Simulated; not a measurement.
# CH₆AlFSi: one molecule under many settings, part 2 of 2

Gaussian basis; the settings change from run to run.

**9. r2SCAN/cc-pVDZ**

Set apart from the defaults: finite nuclei, the search for lower states set to off.

Input file in.yaml:

```yaml
crystal:
  periodic: [false, false, false]
  atoms:
    - {symbol: F, position_ang: [-1.971299, 0.959453, 0.313885]}
    - {symbol: C, position_ang: [-0.796865, 1.704586, 0.154044]}
    - {symbol: Al, position_ang: [0.778076, 0.526699, -0.103603]}
    - {symbol: Si, position_ang: [0.447270, -1.904498, -0.103001]}
    - {symbol: H, position_ang: [-0.946441, 2.383992, -0.695898]}
    - {symbol: H, position_ang: [-0.688782, 2.349502, 1.036522]}
    - {symbol: H, position_ang: [2.185707, 1.243848, -0.298190]}
    - {symbol: H, position_ang: [1.714591, -2.659755, -0.311385]}
    - {symbol: H, position_ang: [-0.138442, -2.351515, 1.193154]}
    - {symbol: H, position_ang: [-0.500615, -2.303414, -1.182430]}
basis:
  gaussian: {orbitals: cc-pVDZ, nuclear_model: gaussian}
hamiltonian: {xc: {name: r2SCAN}}
scf: {lower_state_search: off}
output: {forces: true}
```

Started as:

```console
dft run in.yaml --threads 2 --pin off --events-out ev --progress --plain --max-ram 4352MiB
```

Output:

```text
Functional definition: r2SCAN
  name "r2SCAN"
  cite "Furness, Kaplan, Ning, Perdew & Sun, J. Phys. Chem. Lett. 11, 8208 (2020) doi:10.1021/acs.jpclett.0c02405"
  cite "Furness, Kaplan, Ning, Perdew & Sun, J. Phys. Chem. Lett. 11, 9248 (2020) doi:10.1021/acs.jpclett.0c03077"
  parent r2scan
  parameter k0 = 0.174
  parameter k1 = 0.065
  parameter a1 = 4.9479
  exchange = r2scan_x(k0 = k0, k1 = k1, a1 = a1)
  correlation = r2scan_c
these checks for a lower state are left out or cut short: stability, starts, cluster_reference, orbital_swaps, neighbouring_geometries, increment
1155 factors; their error is unknown
mean field evaluation 1: about -18318.2581 eV, gradient 3.6e1 eV
mean field evaluation 2: about -18316.3971 eV, gradient 4.4e1 eV
mean field evaluation 4: about -18321.7780 eV, gradient 2.0e0 eV
mean field evaluation 8: about -18321.7888 eV, gradient 2.8e-2 eV
mean field evaluation 16: about -18321.7449 eV, gradient 2.9e-5 eV
mean field -18321.74485671 eV, -673.3117045593 hartree, gradient 6.5e-6 eV, S^2 0.000000; 0 other end points of the search recorded, 0 dependent functions left out
the calculation of the forces begins
reference -18321.74486956 eV, -673.3117050316 hartree; 24, 24 occupied and 70, 70 virtual orbitals, 1155 factors
Total energy: -18321.74486956 eV, -673.3117050316 hartree
Atom 0 at    -1.971299     0.959453     0.313885 Å, force    -0.356017    -0.321484     0.046588 eV/Å
Atom 1 at    -0.796865     1.704586     0.154044 Å, force     0.195779    -0.150434    -0.032090 eV/Å
Atom 2 at     0.778076     0.526699    -0.103603 Å, force    -0.004327    -0.083475    -0.001062 eV/Å
Atom 3 at     0.447270    -1.904498    -0.103001 Å, force     0.050453     0.209632    -0.003635 eV/Å
Atom 4 at    -0.946441     2.383992    -0.695898 Å, force    -0.008978     0.277800    -0.269215 eV/Å
Atom 5 at    -0.688782     2.349502     1.036522 Å, force     0.071309     0.267058     0.270805 eV/Å
Atom 6 at     2.185707     1.243848    -0.298190 Å, force     0.113910     0.040115    -0.016114 eV/Å
Atom 7 at     1.714591    -2.659755    -0.311385 Å, force     0.166503    -0.112489    -0.027544 eV/Å
Atom 8 at    -0.138442    -2.351515     1.193154 Å, force    -0.090302    -0.066518     0.173623 eV/Å
Atom 9 at    -0.500615    -2.303414    -1.182430 Å, force    -0.138330    -0.060207    -0.141356 eV/Å
Dipole moment:     0.222169     0.245253    -0.028268 e Å
Checks for a lower state left out: stability, starts, cluster_reference, orbital_swaps, neighbouring_geometries, increment
```

It took 2.3 s on 2 threads of Arm Neoverse V1, shared host.

Largest force 0.482 eV/Å, dipole 1.60 D.

**10. PBEsol/def2-SVPD**

Set apart from the defaults: unrestricted orbitals, atoms shaken by 0.15 Å.

Input file in.yaml:

```yaml
crystal:
  periodic: [false, false, false]
  atoms:
    - {symbol: F, position_ang: [-1.861444, 0.845640, 0.496979]}
    - {symbol: C, position_ang: [-0.926453, 1.665139, 0.099212]}
    - {symbol: Al, position_ang: [0.814364, 0.579169, -0.078276]}
    - {symbol: Si, position_ang: [0.265814, -1.807308, 0.104751]}
    - {symbol: H, position_ang: [-0.972731, 2.212485, -0.760115]}
    - {symbol: H, position_ang: [-0.397867, 2.238504, 1.035207]}
    - {symbol: H, position_ang: [2.070970, 1.405705, -0.367067]}
    - {symbol: H, position_ang: [1.965750, -2.891024, -0.278744]}
    - {symbol: H, position_ang: [-0.034766, -2.244698, 1.266090]}
    - {symbol: H, position_ang: [-0.624433, -2.420303, -1.240177]}
basis:
  gaussian: {orbitals: def2-SVPD}
magnetization: {spin_polarized: true, initial_magnetization: 0}
hamiltonian: {xc: {name: PBEsol}}
```

Launched as before.

Output:

```text
Functional definition: PBEsol
  name "PBEsol"
  cite "Perdew et al., Phys. Rev. Lett. 100, 136406 (2008) doi:10.1103/PhysRevLett.100.136406"
  cite "Perdew, Burke & Ernzerhof, Phys. Rev. Lett. 77, 3865 (1996) doi:10.1103/PhysRevLett.77.3865"
  parent pbesol
  exchange = pbesol_x
  correlation = pbesol_c
1195 factors; their error is unknown
mean field evaluation 1: about -18256.7053 eV, gradient 3.1e1 eV
mean field evaluation 2: about -18231.8724 eV, gradient 6.1e1 eV
mean field evaluation 4: about -18261.6863 eV, gradient 6.3e0 eV
mean field evaluation 8: about -18261.8651 eV, gradient 1.3e-1 eV
mean field evaluation 16: about -18261.8067 eV, gradient 1.4e-4 eV
mean field -18261.80672954 eV, -671.1090190135 hartree, gradient 4.9e-5 eV, S^2 0.000000; 0 other end points of the search recorded, 0 dependent functions left out
reference -18261.80678951 eV, -671.1090212173 hartree; 24, 24 occupied and 115, 115 virtual orbitals, 1195 factors
Total energy: -18261.80678951 eV, -671.1090212173 hartree
```

Run time: 3.9 s. Hardware: 2 threads of Arm Neoverse V1, shared host.

⟨S²⟩ 0.000.

**11. All runs side by side**

```
               level  charge  multiplicity               geometry  functions  energy (eV)     time
    B2PLYP/def2-TZVP       0             1                 shaken        172   -18314.096      9 s
      r2SCAN/pcseg-2       0             1                 shaken        212   -18322.633      6 s
   wB97/x2c-TZVPPall       0             1                 shaken        230   -18356.563    8.5 s
      wB97/def2-SVPD       0             1                 scaled        139   -18309.208     29 s
    PBEsol/6-31++G**      -1             2  relaxed, point charge        120   -18273.510      8 s
revPBE0/ANO-RCC-VTZP       0             1                relaxed        212   -18354.550  5.4 min
         PBE0/STO-3G       0             3                 shaken         34   -18078.062    6.5 s
      r2SCAN/cc-pVDZ       0             1                relaxed         94   -18321.745    2.3 s
    PBEsol/def2-SVPD       0             1                 shaken        139   -18261.807    3.9 s
```

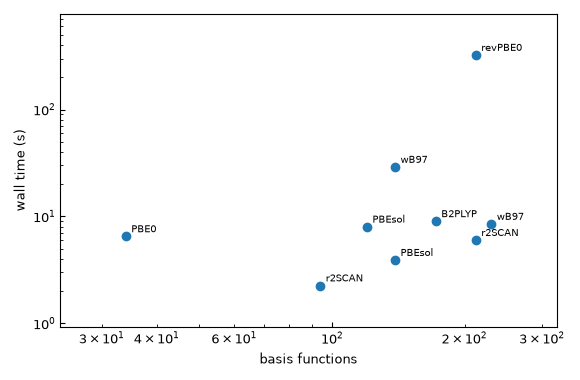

Wall time against the number of basis functions (shared host).

**12. Outcome**

This closing draws on all 2 parts.

| quantity | value |
| --- | --- |
| runs | 9 |
| quickest | r2SCAN/cc-pVDZ, 2.3 s |
| slowest | revPBE0/ANO-RCC-VTZP, 5.4 min |
| spread of total energies, same state and geometry | 32.8 eV |
| dipole, same state and geometry | 1.60 to 1.66 D |

In words: revPBE0/ANO-RCC-VTZP took 143 times as long as r2SCAN/cc-pVDZ. The jobs differ in tasks and options as well as level. Total energies at one charge and spin differ by 33 eV between levels, so only differences within one level mean anything. Some of these runs are scalar-relativistic and others not, which shifts the totals of all-electron atoms past neon by eV; core potentials, where a basis has them, take the core out of the total altogether. At the PBE0-D4/def2-TZVP geometry and in the same state, runs without warnings or point charges leave forces up to 0.48 eV/Å (r2SCAN/cc-pVDZ), against 13.8 eV/Å where the atoms were moved.
